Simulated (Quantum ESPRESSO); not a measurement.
## Collinear magnetic orders of CoPS3 with Quantum ESPRESSO

Aim: find out which collinear order of CoPS3 costs least.

Main program and level: Quantum ESPRESSO 7.5; PBE with U = 3.5 eV on Co d (ortho-atomic projectors); plane waves with GBRV 1.5 PBE potentials, no spin-orbit coupling.

**Measured values to reproduce.**

For CoPS3, monoclinic layered (single crystal, mostly single-domain, 4 K), “The magnetic properties and structure of the quasi-two-dimensional antiferromagnet CoPS3” (2017, arxiv:1706.07989) gives, by single-crystal neutron diffraction (D10): moment (total ordered moment per Co, refined from D10 data) 3.36 ± 0.09 μB [refined total moment including orbital part; model-dependent, the other refinement of the …].

## Step 1: Set-up

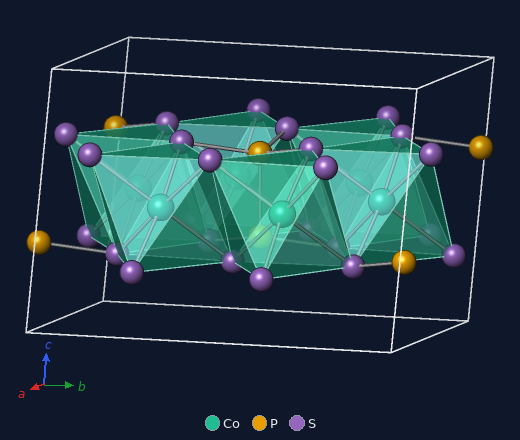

Start, viewed slightly off an axis; cobalt teal, phosphorus orange, sulfur purple. This picture shows the conventional cell, with its axes. Some periodic images of atoms are drawn too.

As a file:

```cif
data_structure
_symmetry_space_group_name_H-M 'C2/m'
_symmetry_Int_Tables_number 12
_cell_length_a 5.7704
_cell_length_b 9.9929
_cell_length_c 6.8596
_cell_angle_alpha 90.000
_cell_angle_beta 106.337
_cell_angle_gamma 90.000
_cell_volume 379.58
loop_
_atom_site_label
_atom_site_type_symbol
_atom_site_symmetry_multiplicity
_atom_site_Wyckoff_symbol
_atom_site_fract_x
_atom_site_fract_y
_atom_site_fract_z
_atom_site_occupancy
Co1 Co 4 h 0.50000 0.16672 0.50000 1
P1 P 4 i 0.05565 0.00000 0.66432 1
S1 S 8 j 0.25004 0.17734 0.71739 1
S2 S 4 i 0.28110 0.00000 0.28185 1
```

The cell comes from Materials Project 2023-11-01, a database of computed structures, and need not be the stable phase.

## Step 2: Start 1: ferro ++

The signs are those of the starting moments on the seeded atoms, the atoms that are given a moment.

The input, pw.in:

```
&CONTROL
  calculation = 'scf'
  prefix = 'pwscf'
  outdir = './tmp'
  pseudo_dir = './pseudo'
  disk_io = 'nowf'
  tprnfor = .true.
  tstress = .true.
/
&SYSTEM
  ibrav = 0
  celldm(1) = 8
  nat = 10
  ntyp = 3
  ecutwfc = 40
  ecutrho = 280
  nbnd = 56
  occupations = 'smearing'
  smearing = 'fd'
  degauss = 0.00146997
  nspin = 2
  starting_magnetization(1) = 0.1765
  starting_magnetization(2) = 0
  starting_magnetization(3) = 0
/
&ELECTRONS
  conv_thr = 2d-08
  electron_maxstep = 150
  mixing_beta = 0.3
/
ATOMIC_SPECIES
Co     58.9332 co_pbe_v1.2.uspp.F.UPF
P      30.9738 p_pbe_v1.5.uspp.F.UPF
S      32.0600 s_pbe_v1.4.uspp.F.UPF
CELL_PARAMETERS alat
   0.6815325614355   -1.1802364824711    0.0000000000000
   0.6815325614355    1.1802364824711    0.0000000000000
  -0.4557709969944    0.0000000000000    1.5549306698146
ATOMIC_POSITIONS crystal
Co      0.3332840000    0.6667160000    0.5000000000
Co      0.6667160000    0.3332840000    0.5000000000
P       0.0556550000    0.0556550000    0.6643210000
P       0.9443450000    0.9443450000    0.3356790000
S       0.0727000000    0.4273870000    0.7173930000
S       0.5726130000    0.9273000000    0.2826070000
S       0.2811000000    0.2811000000    0.2818470000
S       0.7189000000    0.7189000000    0.7181530000
S       0.4273870000    0.0727000000    0.7173930000
S       0.9273000000    0.5726130000    0.2826070000
K_POINTS automatic
6 6 6 0 0 0
HUBBARD {ortho-atomic}
U Co-3d 3.5000
```

Started as:

```
$ OMP_NUM_THREADS=1 mpirun -n 8 pw.x -nk 8 -in pw.in > pw.out
```

Log:

```text
Program PWSCF v.7.5 starts

     Message from routine setup:
     using ibrav=0 with symmetry is DISCOURAGED, use correct ibrav instead

     K-points division:     npool     =       8
     Subspace diagonalization in iterative solution of the eigenvalue problem:

     G-vector sticks info
     --------------------
     sticks:   dense  smooth     PW     G-vecs:    dense   smooth      PW
     Sum        2287    1303    409               101267    43675    7557

     Using Slab Decomposition

     bravais-lattice index     =            0
     lattice parameter (alat)  =       8.0000  a.u.
     unit-cell volume          =    1280.7567 (a.u.)^3
     number of atoms/cell      =           10
     number of atomic types    =            3
     number of electrons       =        80.00
     number of Kohn-Sham states=           56
     kinetic-energy cutoff     =      40.0000  Ry
     charge density cutoff     =     280.0000  Ry
     scf convergence threshold =      2.0E-08
     mixing beta               =       0.3000
     number of iterations used =            8  plain     mixing
     Exchange-correlation=  SLA  PW   PBX  PBC
                           (   1   4   3   4   0   0   0)
     Hubbard projectors: ortho-atomic
     Hubbard parameters of DFT+U (Dudarev formulation) in eV:
     U(Co-3d) =  3.5000

     Internal variables: lda_plus_u =T, lda_plus_u_kind = 0

     Internal variables: orbital_resolved =F, hub_pot_fix =F, apply_U = F

     celldm(1)=   8.000000  celldm(2)=   0.000000  celldm(3)=   0.000000
     celldm(4)=   0.000000  celldm(5)=   0.000000  celldm(6)=   0.000000

     crystal axes: (cart. coord. in units of alat)
               a(1) = (   0.681533  -1.180236   0.000000 )
               a(2) = (   0.681533   1.180236   0.000000 )
               a(3) = (  -0.455771   0.000000   1.554931 )

     reciprocal axes: (cart. coord. in units 2 pi/alat)
               b(1) = (  0.733641 -0.423644  0.215040 )
               b(2) = (  0.733641  0.423644  0.215040 )
               b(3) = ( -0.000000  0.000000  0.643115 )

     PseudoPot. # 1 for Co read from file:
     co_pbe_v1.2.uspp.F.UPF
     Pseudo is Ultrasoft + core correction, Zval = 17.0
     Generated by new atomic code, or converted to UPF format
     Using radial grid of  863 points,  6 beta functions with:
                l(1) =   0
                l(2) =   0
                l(3) =   1
                l(4) =   1
                l(5) =   2
                l(6) =   2
     Q(r) pseudized with  8 coefficients,  rinner =    1.200   1.200   1.200
                                                       1.200   1.200

     PseudoPot. # 2 for P  read from file:
     p_pbe_v1.5.uspp.F.UPF
     Pseudo is Ultrasoft + core correction, Zval =  5.0
     Generated by new atomic code, or converted to UPF format
     Using radial grid of  903 points,  6 beta functions with:
                l(1) =   0
                l(2) =   0
                l(3) =   1
                l(4) =   1
                l(5) =   2
                l(6) =   2
     Q(r) pseudized with  8 coefficients,  rinner =    1.300   1.300   1.300
                                                       1.300   1.300

     PseudoPot. # 3 for S  read from file:
     s_pbe_v1.4.uspp.F.UPF
     Pseudo is Ultrasoft + core correction, Zval =  6.0
     Generated by new atomic code, or converted to UPF format
     Using radial grid of  907 points,  6 beta functions with:
                l(1) =   0
                l(2) =   0
                l(3) =   1
                l(4) =   1
                l(5) =   2
                l(6) =   2
     Q(r) pseudized with  8 coefficients,  rinner =    1.300   1.300   1.300
                                                       1.300   1.300

     atomic species   valence    mass     pseudopotential
     Co               17.00    58.93320     Co( 1.00)
     P                 5.00    30.97380     P ( 1.00)
     S                 6.00    32.06000     S ( 1.00)

     Starting magnetic structure
     atomic species   magnetization
     Co              0.176
     P               0.000
     S               0.000

      4 Sym. Ops., with inversion, found

   Cartesian axes

     site n.     atom                  positions (alat units)
         1        Co     tau(   1) = (   0.4536471   0.3935286   0.7774653  )
         2        Co     tau(   2) = (   0.4536471  -0.3935286   0.7774653  )
         3        P      tau(   3) = (  -0.2269169   0.0000000   1.0329731  )
         4        P      tau(   4) = (   1.1342110   0.0000000   0.5219576  )
         5        S      tau(   5) = (   0.0138587   0.4186145   1.1154964  )
         6        S      tau(   6) = (   0.8934355   0.4186145   0.4394343  )
         7        S      tau(   7) = (   0.2546999   0.0000000   0.4382525  )
         8        S      tau(   8) = (   0.6525942   0.0000000   1.1166781  )
         9        S      tau(   9) = (   0.0138587  -0.4186145   1.1154964  )
        10        S      tau(  10) = (   0.8934355  -0.4186145   0.4394343  )

     number of k points=    68  Fermi-Dirac smearing, width (Ry)=  0.0015
                       cart. coord. in units 2pi/alat
        k(    1) = (   0.0000000   0.0000000   0.0000000), wk =   0.0046296
        k(    2) = (   0.0000000   0.0000000   0.1071859), wk =   0.0092593
        k(    3) = (   0.0000000   0.0000000   0.2143718), wk =   0.0092593
        k(    4) = (   0.0000000   0.0000000  -0.3215577), wk =   0.0046296
        k(    5) = (   0.1222734   0.0706073   0.0358400), wk =   0.0185185
        [... 63 further k-points ...]

     Dense  grid:   101267 G-vectors     FFT dimensions: (  60,  60,  72)

     Smooth grid:    43675 G-vectors     FFT dimensions: (  45,  45,  54)

     Check: negative core charge=   -0.000011
     Generating pointlists ...
     new r_m :   0.2290 (alat units)  1.8320 (a.u.) for type    1
     new r_m :   0.2021 (alat units)  1.6167 (a.u.) for type    2
     new r_m :   0.2021 (alat units)  1.6167 (a.u.) for type    3

     Initial potential from superposition of free atoms

     starting charge      77.9994, renormalised to      80.0000

     STARTING HUBBARD OCCUPATIONS:

     =================== HUBBARD OCCUPATIONS ===================
     ------------------------ ATOM    1 ------------------------
     Tr[ns(  1)] (up, down, total) =   5.00000  2.00000  7.00000
     Atomic magnetic moment for atom   1 =   3.00000
     [... lines left out ...]
     ------------------------ ATOM    2 ------------------------
     Tr[ns(  2)] (up, down, total) =   5.00000  2.00000  7.00000
     Atomic magnetic moment for atom   2 =   3.00000
     [... lines left out ...]
     Number of occupied Hubbard levels =   14.0000

     Atomic wfc used for Hubbard projectors are orthogonalized

     Starting wfcs are   58 randomized atomic wfcs

     Self-consistent Calculation

     iteration #  1     ecut=    40.00 Ry     beta= 0.30
     Davidson diagonalization with overlap
     ethr =  1.00E-02,  avg # of iterations =  5.7

     =================== HUBBARD OCCUPATIONS ===================
     ------------------------ ATOM    1 ------------------------
     Tr[ns(  1)] (up, down, total) =   4.77105  1.21100  5.98205
     Atomic magnetic moment for atom   1 =   3.56004
     [... lines left out ...]
     ------------------------ ATOM    2 ------------------------
     Tr[ns(  2)] (up, down, total) =   4.77105  1.21100  5.98205
     Atomic magnetic moment for atom   2 =   3.56004
     [... lines left out ...]
     Number of occupied Hubbard levels =   11.9641

     total energy              =    -770.34205813 Ry
     estimated scf accuracy    <       5.94566076 Ry

     total magnetization       =     7.02 Bohr mag/cell
     absolute magnetization    =     7.70 Bohr mag/cell

     iteration #  2     ecut=    40.00 Ry     beta= 0.30
     Davidson diagonalization with overlap
     ethr =  7.43E-03,  avg # of iterations =  2.1

     total energy              =    -771.24729177 Ry
     estimated scf accuracy    <      15.97916510 Ry

     total magnetization       =     1.21 Bohr mag/cell
     absolute magnetization    =     1.48 Bohr mag/cell

     iteration #  3     ecut=    40.00 Ry     beta= 0.30
     Davidson diagonalization with overlap
     ethr =  7.43E-03,  avg # of iterations =  1.5

     total energy              =    -772.35622782 Ry
     estimated scf accuracy    <       0.27660624 Ry

     total magnetization       =     5.97 Bohr mag/cell
     absolute magnetization    =     6.08 Bohr mag/cell

     [... further iterations left out ...]

     iteration # 12     ecut=    40.00 Ry     beta= 0.30
     Davidson diagonalization with overlap
     ethr =  1.40E-08,  avg # of iterations =  1.6

     total energy              =    -772.49267273 Ry
     estimated scf accuracy    <       0.00000220 Ry

     total magnetization       =     6.00 Bohr mag/cell
     absolute magnetization    =     6.12 Bohr mag/cell

     iteration # 13     ecut=    40.00 Ry     beta= 0.30
     Davidson diagonalization with overlap
     ethr =  2.75E-09,  avg # of iterations =  2.7

     total energy              =    -772.49267495 Ry
     estimated scf accuracy    <       0.00000027 Ry

     total magnetization       =     6.00 Bohr mag/cell
     absolute magnetization    =     6.12 Bohr mag/cell

     iteration # 14     ecut=    40.00 Ry     beta= 0.30
     Davidson diagonalization with overlap
     ethr =  3.31E-10,  avg # of iterations =  4.1

     total energy              =    -772.49267512 Ry
     estimated scf accuracy    <       0.00000014 Ry

     total magnetization       =     6.00 Bohr mag/cell
     absolute magnetization    =     6.12 Bohr mag/cell

     iteration # 15     ecut=    40.00 Ry     beta= 0.30
     Davidson diagonalization with overlap
     ethr =  1.72E-10,  avg # of iterations =  2.1

     Magnetic moment per site  (integrated on atomic sphere of radius R)
     atom   1 (R=0.229)  charge= 15.1567  magn=  2.3752
     atom   2 (R=0.229)  charge= 15.1567  magn=  2.3752
     atom   3 (R=0.202)  charge=  2.1281  magn=  0.0264
     atom   4 (R=0.202)  charge=  2.1281  magn=  0.0264
     atom   5 (R=0.202)  charge=  3.1503  magn=  0.0879
     atom   6 (R=0.202)  charge=  3.1503  magn=  0.0879
     atom   7 (R=0.202)  charge=  3.1491  magn=  0.0877
     atom   8 (R=0.202)  charge=  3.1491  magn=  0.0877
     atom   9 (R=0.202)  charge=  3.1503  magn=  0.0879
     atom  10 (R=0.202)  charge=  3.1503  magn=  0.0879

     End of self-consistent calculation

     =================== HUBBARD OCCUPATIONS ===================
     ------------------------ ATOM    1 ------------------------
     Tr[ns(  1)] (up, down, total) =   4.92585  2.53426  7.46010
     Atomic magnetic moment for atom   1 =   2.39159
     [... lines left out ...]
     ------------------------ ATOM    2 ------------------------
     Tr[ns(  2)] (up, down, total) =   4.92585  2.53426  7.46010
     Atomic magnetic moment for atom   2 =   2.39159
     [... lines left out ...]
     Number of occupied Hubbard levels =   14.9202

     Number of k-points >= 100: set verbosity='high' to print the bands.

     the Fermi energy is     7.7368 ev

!    total energy              =    -772.49267520 Ry
     estimated scf accuracy    <          5.2E-09 Ry
     smearing contrib. (-TS)   =      -0.00000000 Ry
     internal energy E=F+TS    =    -772.49267520 Ry

     The total energy is F=E-TS. E is the sum of the following terms:
     one-electron contribution =    -714.14909257 Ry
     hartree contribution      =     388.22733409 Ry
     xc contribution           =    -128.41762353 Ry
     ewald contribution        =    -318.31231503 Ry
     Hubbard energy            =       0.15902184 Ry

     total magnetization       =     6.00 Bohr mag/cell
     absolute magnetization    =     6.12 Bohr mag/cell

     convergence has been achieved in  15 iterations

     Forces acting on atoms (cartesian axes, Ry/au):

     atom    1 type  1   force =     0.00000000   -0.00034067   -0.00000000
     atom    2 type  1   force =    -0.00000000    0.00034067    0.00000000
     atom    3 type  2   force =    -0.00038110   -0.00000000    0.00058401
     atom    4 type  2   force =     0.00038110    0.00000000   -0.00058401
     atom    5 type  3   force =    -0.01761242   -0.03156301    0.04835912
     atom    6 type  3   force =     0.01761242   -0.03156301   -0.04835912
     atom    7 type  3   force =    -0.03620921    0.00000000   -0.04745227
     atom    8 type  3   force =     0.03620921   -0.00000000    0.04745227
     atom    9 type  3   force =    -0.01761242    0.03156301    0.04835912
     atom   10 type  3   force =     0.01761242    0.03156301   -0.04835912

     Total force =     0.147333     Total SCF correction =     0.000044

     Computing stress (Cartesian axis) and pressure

          total   stress  (Ry/bohr**3)                   (kbar)     P=       79.08
   0.00048499   0.00000000   0.00000047           71.34        0.00        0.07
  -0.00000000   0.00048532   0.00000000           -0.00       71.39        0.00
   0.00000047   0.00000000   0.00064239            0.07        0.00       94.50

=------------------------------------------------------------------------------=
   JOB DONE.
=------------------------------------------------------------------------------=
```

It took 4.4 min on 8 MPI ranks of Arm Neoverse V1, shared host; peak memory 2.2 GiB.

Spin moment in the atom's sphere by atom:

```tsv
atom	spin moment in the atom's sphere (μB)
Co1	2.38
Co2	2.38
P3	0.03
P4	0.03
S5	0.09
S6	0.09
S7	0.09
S8	0.09
S9	0.09
S10	0.09
```

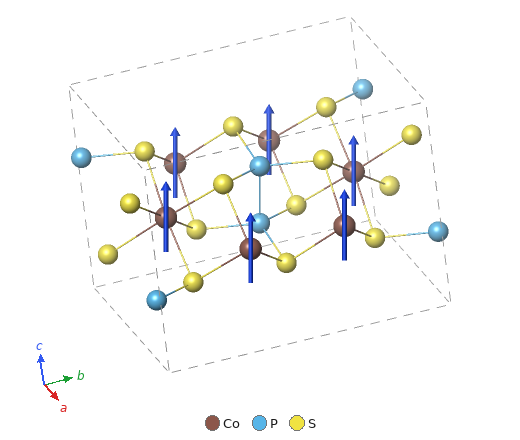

Spin moment in the atom's sphere as arrows, the longest 2.38 μB. Up and down stand for the sign. Arrows give size and sign along the axis of quantisation, drawn up and down the page. Some periodic images of atoms are drawn too.

Read from the output:

```
smearing term TS       : 1.28e-10 eV
pressure               : 7.908 GPa
magnetization          : 6 μB
absolute magnetization : 6.117 μB
final state            : ferromagnetic
```

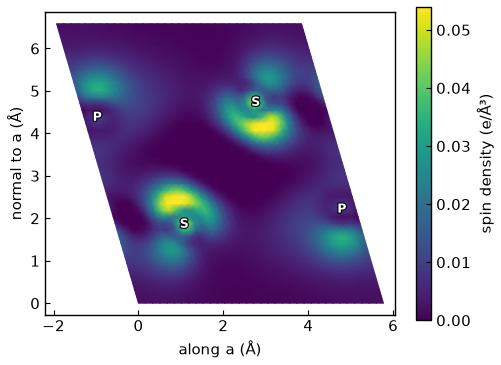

Spin density in the ac plane of the conventional cell at fractional y = 0.000, with atoms of P and S within 0.2 Å of it.

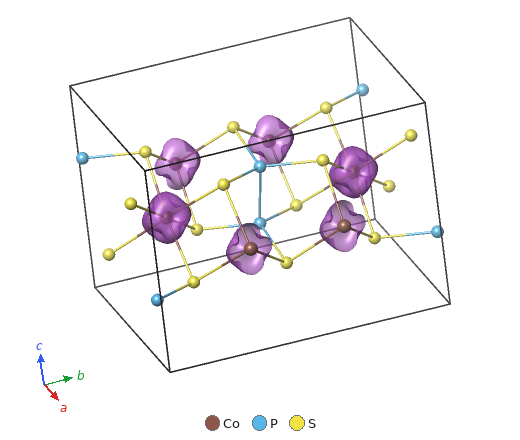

Surface of spin density = 0.21 e/Å³, which holds about 70 % of the integral of its size.

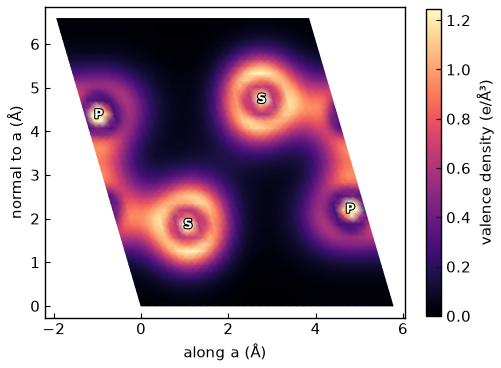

Valence density in the ac plane of the conventional cell at fractional y = 0.000, with atoms of P and S within 0.2 Å of it. It is the smooth field of the valence electrons, not physical close to the nuclei.

(Part 1 of 3 ends here.)

[Logs and program files are shortened in this print: banners, set-up blocks, solver, clock and traceback lines can be left out without a mark of their own.]

[Logs are printed without paths, hosts, clocks, repeated set-up lines and the standing remarks that a program may print on its own settings, such as how far it seeks lower states.]

[Hosts, paths, dates, database ids (printed as entryN), source tags and the programs' standing remarks are cut or masked in the printed files.]

[Where a cell is said to come from a database of computed structures, the database is the Materials Project.]
